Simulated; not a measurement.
# Second-order quadrupolar lines: ¹⁷O in Sr₂CaWO₆

Sr₂CaWO₆ (space group Fm3̄m, No. 225). The field gradients at the nuclei come from a PBEsol calculation by the program. ¹⁷O has spin 5/2. Drawn is its central transition under fast spinning, to second order in the quadrupolar coupling, with 0.25 ppm of broadening; dotted lines mark the isotropic shift.

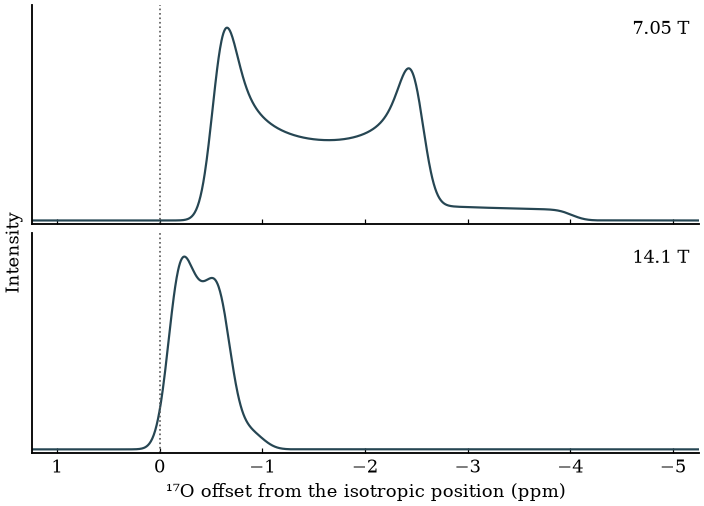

| site | neighbours | atoms in the computed cell | C_Q (MHz) | η |
| --- | --- | --- | --- | --- |
| O | one W, one Ca and four Sr at 1.93 to 2.97 Å | 6 | 0.67 | 0.00 |

One site gives one such line: its steps and horns come from crystallites in all orientations, not from several sites. The second-order effect pulls the line to the right of its isotropic position, the centre of gravity of O by 1.6 ppm at 7.05 T and by 0.4 ppm at 14.1 T. In ppm it falls with the square of the field, so the line also narrows by the same factor, 4.0. Whether Sr₂CaWO₆ takes this structure at room conditions isn't tested here.

Measured cost: 1.4 s on 4 threads of Intel Xeon Platinum 8488C (Sapphire Rapids), shared host (SCF and fields at the nuclei, PBEsol, Sr2CaWO6, 10 atoms, k-mesh 6×6×6, cutoff 420 eV).
